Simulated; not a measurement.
Consider BePd.

The calculation's input:

```
crystal:
  lattice:
    - [2.8130007668, 0.0, 0.0]
    - [0.0, 2.8130007668, 0.0]
    - [0.0, 0.0, 2.8130007668]
  atoms:
    - { symbol: Be, position: [0.0, 0.0, 0.0] }
    - { symbol: Pd, position: [0.5, 0.5, 0.5] }
basis:
  ecutwfc: 420
  ecutrho_ratio: 4
kpoints:
  mp_grid: { grid: [12, 12, 12] }
hamiltonian:
  xc: pbesol
scf:
  occupations: { method: gaussian, width: 0.05 }
output:
  forces: true
  stress: true
  eigenvalues: true
  eigenstates:
    nscf_kmesh: { grid: [22, 22, 22] }
    de_dk: true
    e_range: [-2.5, 2.5]
  write_density: true
  write_potential: true
  elf: true
  volumetric_format: npy
```

Run with:

```sh
dft run input.yaml --threads 4 --pin off --max-ram 9216MiB --backend cpu --events-out ev --progress --plain --runs-dir out
```

Below, planes, directions and counts refer to the conventional cell (a = 2.81 Å, b = 2.81 Å, c = 2.81 Å, α = 90.00°, β = 90.00°, γ = 90.00°).

Space group Pm-3m; started from the BePd prototype; computed pressure about −3 GPa in this cell.

These are results of DFT PBEsol, scalar-relativistic, plane waves, PAW, not measurements.

Q: What can the converged valence pseudo-density and electron localisation function tell about the bonding?

A: Be–Pd (2.44 Å): ρ at the midpoint is about 0.37 e/Å³; the ELF is about 0.30 at the midpoint (no shared electron pair shows on this line).

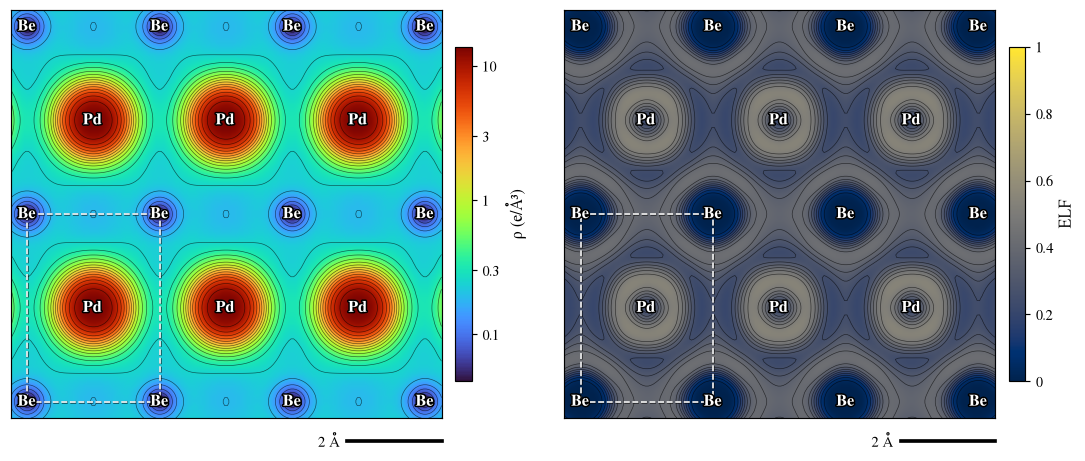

Computed valence pseudo-density and electron localisation function on the (011̄) plane of the conventional cell, in this order. 

The density is the valence pseudo-density of a PAW calculation; it isn't the true density close to the nuclei.

Time and hardware: the PBEsol single point behind this (2 atoms in its input) took 2.1 s of wall time on 4 threads of Arm Neoverse V1, with a peak memory of 0.34 GiB. The host was shared with other jobs. The program was a development build.
